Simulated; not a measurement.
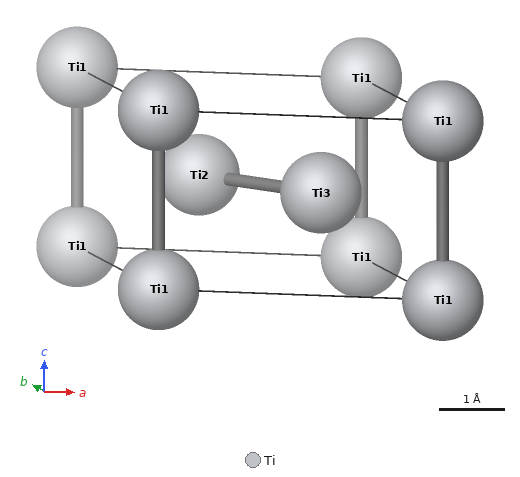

Fig. 1: The structure as given in the input (ball-and-stick view of the cell of the calculation, seen slightly off an axis; atoms are numbered from 1 in the order of the input). An atom can appear more than once, as a periodic image.

## Single-point calculation, with input and output: Ti

- system: Ti (P6/mmm, 3 atoms in the cell)
- method: DFT PBE, scalar-relativistic, plane waves, PAW, PAW set soft_1, no spin polarisation

The structure derives from a Materials Project entry. Figures and captions count atoms from 1; the log counts them from 0 in places.

### The input
```yaml
crystal:
  lattice:
    - [4.5673748306, 0.0, 0.0]
    - [-2.2836874153, 3.9554626319, 0.0]
    - [0.0, 0.0, 2.82624427]
  atoms:
    - { symbol: Ti, position: [0.0, 0.0, 0.0] }
    - { symbol: Ti, position: [0.33333333, 0.66666667, 0.5] }
    - { symbol: Ti, position: [0.66666667, 0.33333333, 0.5] }
basis:
  ecutwfc: 420
kpoints:
  mp_grid: { grid: [6, 6, 6] }
hamiltonian:
  xc: pbe
  pseudopotentials: { kind: paw, paw: { folder: soft_1 } }
scf:
  occupations: { method: gaussian, width: 0.1 }
output:
  forces: true
  stress: true
  eigenvalues: true
```

Run as:
```bash
dft run input.yaml --threads 4 --pin off --max-ram 12288MiB --backend cpu --events-out ev --progress --plain --runs-dir out
```

### Output
```
Engine: dft, x86_64-unknown-linux-gnu
Pseudopotentials: kind: paw
Pseudopotential: Ti, paw, valence charge 12, recommended cutoff 420 eV (normal), [file]
Functional definition: PBE
  parameter kappa = 0.804
  parameter beta = 0.06672455060314922
  exchange = pbe_x(kappa = kappa, mu = beta*pi^2/3)
  correlation = pbe_c(beta = beta)
Crystal: 3 atoms, lattice volume = 51.059 Å³
Basis set: ecut = 420 eV, 975 PW (Γ), exchange–correlation on 64×64×40 points (8 copies of the dense FFT grid, shifted against one another)
Bands: 22, of which v1, the nominal top of the filled ones, is band 18 counted from 1 (17 counted from 0)
Symmetry: 24 space group operations
Space group: P6/mmm (ITA 191), of the structure as read, at distance tolerance 3.7e-5 Å
k-points: 28 of 216
Non-local potential: Ti, projectors of the file, l = 0: 3, l = 1: 2, l = 2: 3, l = 3: 1
PAW form: soft (Blöchl's): semilocal exchange-correlation on the pseudo side does not see the compensation charge
PAW one-centre angular grid: Ti, 590 points (default); XC on 64 Gauss nodes
Initial density: superposition of atomic densities (chi_scale 0.1, normalization cell)
Initial wavefunctions: pseudopotential atomic-orbital guess
Functional: x = pbe(κ = 0.804, μ = 0.2195149727645171), c = pbe(β = 0.06672455060314922)
SCF iter   1: F=—  HF=-7499.693301 eV  |F-HF|=—  |Δ(HF+E_count)|=         —  Δρ=6.18e-2  dr2=2.23e0  ethr=3.10e-3  ⟨swp⟩=3.2  Hψ=2103  notcnv=0
preconditioner: auto → none  [metal: Δε(μ)=0.055 eV  Ē_g=2.741 eV  σ=0.100 eV  W_gap=0.30  n_scr=8 (ndim 8)  ℏωp=18.0 eV  f_vac=0.000  D(μ)=2.27/eV (n_scr^D=26)  sad-step TF]
SCF iter   2: F=—  HF=-7499.185138 eV  |F-HF|=—  |Δ(HF+E_count)|=   5.08e-1  Δρ=3.10e-2  dr2=6.39e-1  ethr=3.10e-3  ⟨swp⟩=2.2  Hψ=1143  notcnv=0
SCF iter   3: F=—  HF=-7499.029190 eV  |F-HF|=—  |Δ(HF+E_count)|=   1.56e-1  Δρ=4.25e-3  dr2=1.38e-2  ethr=1.78e-3  ⟨swp⟩=2.1  Hψ=881  notcnv=0
SCF iter   4: F=—  HF=-7499.029868 eV  |F-HF|=—  |Δ(HF+E_count)|=   6.78e-4  Δρ=9.58e-4  dr2=5.10e-4  ethr=3.82e-5  ⟨swp⟩=2.0  Hψ=868  notcnv=0
SCF iter   5: F=—  HF=-7499.029944 eV  |F-HF|=—  |Δ(HF+E_count)|=   7.58e-5  Δρ=2.43e-4  dr2=3.73e-5  ethr=1.42e-6  ⟨swp⟩=2.0  Hψ=886  notcnv=0
SCF iter   6: F=—  HF=-7499.029905 eV  |F-HF|=—  |Δ(HF+E_count)|=   3.84e-5  Δρ=9.39e-5  dr2=8.26e-6  ethr=1.04e-7  ⟨swp⟩=2.0  Hψ=974  notcnv=0
SCF iter   7: F=—  HF=-7499.029905 eV  |F-HF|=—  |Δ(HF+E_count)|=   2.04e-7  Δρ=1.51e-5  dr2=1.13e-7  ethr=2.29e-8  ⟨swp⟩=1.5  Hψ=638  notcnv=0
SCF iter   8: F=-7499.029905 eV  HF=-7499.029905 eV  |F-HF|=1.03e-8  |Δ(HF+E_count)|=   3.10e-9  Δρ=4.67e-6  dr2=1.20e-8  ethr=2.78e-10  ⟨swp⟩=3.8  Hψ=1835  notcnv=0
the search or the solves at the SCF's close seem to have found levels that the self-consistency loop had missed (the run counts 1). By its estimate they hold under 1e-12 electrons; where the run keeps them, the occupations were computed again with them
SCF 1 converged in 8 iterations: F = -7499.029905 eV  dr2 = 1.20e-8
  greatest PAW one-centre occupation: 0.999 electrons in one spin orbital (limit 2), on the Ti atom at site 0 (counted from 0), in its partial waves of l = 0
```

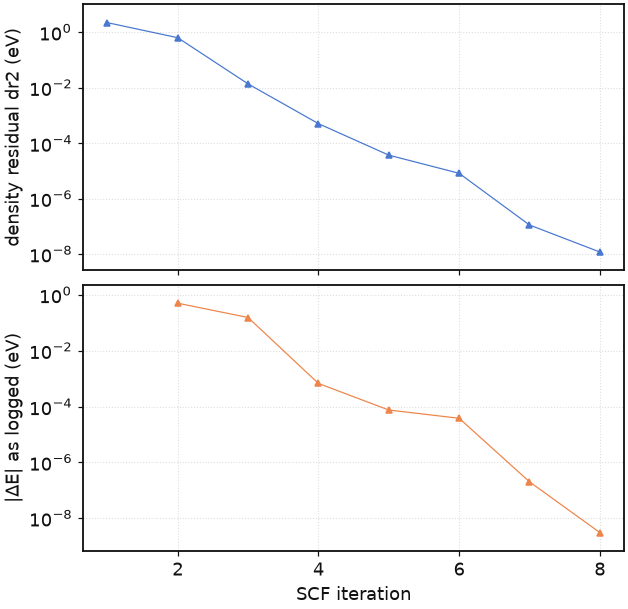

Fig. 2: Convergence of the self-consistent field: density residual dr2 and size of the energy change against the SCF iteration. The residual falls at every step.

```
SCF converged after 8 iterations
Free energy (F): -7499.029905 eV
Harris-Foulkes:  -7499.029905 eV  (|F-HF|=1.03e-8)
Internal energy: -7499.015703 eV  (E = F + TS)
E sigma→0 (E₀):  -7499.022804 eV
Entropy (-TS):   -0.014203 eV (-4.734 meV/atom)
Fermi energy:    13.465417 eV
--- Per-component energies (eV) ---
  E_band       = -465.530365
  E_kinetic    = 844.272173
  E_local      = -2594.043726  (includes V_loc(G=0)·N_el)
  E_nonlocal   = 181.775126
  E_hartree    = 1030.663902
  E_xc         = -348.855233
  E_vxc        = -436.885769  (∫ρ·V_xc dr)
  E_paw        = -3126.715660  (= ΣΔE_a)
  E_vpaw       = -521.973552  (= ΣTr[D̂ρ^β])
  E_aug_tail   = -0.000238  (compensation charges beyond the density's cutoff)
  E_ewald      = -3486.112046
  E_smearing   = -0.014203  (= −TS)
  E_closure    = -0.000000  (closes the sum)
  Σ components = -7499.029905   (vs F -7499.029905, Δ=0.00e0)
--- Forces (eV/Å), atoms counted from 1 ---
  atom   1  Ti    -0.00000000     0.00000000     0.00000000
  atom   2  Ti    -0.00000000     0.00000000     0.00000000
  atom   3  Ti    -0.00000000    -0.00000000     0.00000000
  max |Σ_I F_I| component: 1.11e-16 eV/Å
--- Stress (GPa, compression-positive) ---
        0.985706      -0.000000       0.000000
        0.000000       0.985706       0.000000
        0.000000       0.000000       0.838430
  P = ⅓ Tr σ = 0.9366 GPa (9.366 kbar)
--- Band table (eV; the first three rows and the last of 28) ---
  k-point 0: bands = ["-43.3575", "-43.0933", "-42.9250", "-19.6879", "-19.6879", "-19.5816", "-19.5816", "-19.3006", "-19.0981", "-19.0149", "-18.9771", "-18.9771", "7.4005", "11.5265", "12.7777", "12.7777", "12.8688", "12.8688", "13.4665", "14.1700", "14.7855", "14.7855"]
  k-point 1: bands = ["-43.3403", "-43.0823", "-42.9116", "-19.6630", "-19.6630", "-19.5660", "-19.5660", "-19.4071", "-19.2280", "-19.1229", "-18.9792", "-18.9792", "8.0154", "11.9667", "12.3941", "12.3941", "12.5914", "12.5914", "14.2748", "14.6721", "14.6721", "14.7025"]
  k-point 2: bands = ["-43.3053", "-43.0606", "-42.8846", "-19.6114", "-19.6109", "-19.6109", "-19.5344", "-19.5344", "-19.4863", "-19.3350", "-18.9851", "-18.9851", "9.6099", "11.7018", "11.7018", "12.0867", "12.0867", "12.4718", "14.6969", "14.6969", "14.7896", "14.7896"]
  k-point 27: bands = ["-43.2873", "-42.9611", "-42.9611", "-19.8419", "-19.6906", "-19.6906", "-19.4537", "-19.4221", "-19.4221", "-19.2559", "-19.2559", "-18.9126", "10.8393", "12.0575", "12.0575", "12.3715", "12.3715", "12.5251", "14.1474", "14.1474", "14.2745", "14.2745"]
```

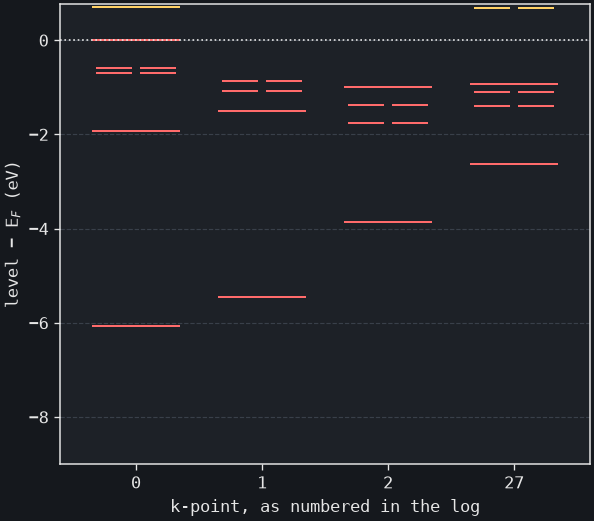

Fig. 3: Kohn–Sham levels near the Fermi level (dotted) at the few k-points that the log prints; levels within 0.02 eV of each other stand side by side. The system is metallic on the full mesh.

### Summary

| quantity | value |
| --- | --- |
| outcome | converged |
| space group (tolerance 0.01 Å) | P6/mmm (191) |
| electrons treated | 36 |
| free energy | −7499.0299 eV |
| Fermi energy | 13.465 eV |
| gap on the k-point mesh | none (metallic) |
| pressure | 0.94 GPa |
| largest force (length of the vector) | under 0.001 eV/Å |
| hardware | 4 threads of Intel Xeon (Sapphire Rapids), 32 GiB of memory available, shared host |
| wall time | 0.54 s (CPU time 1.7 s) |
| peak memory | 0.41 GiB |
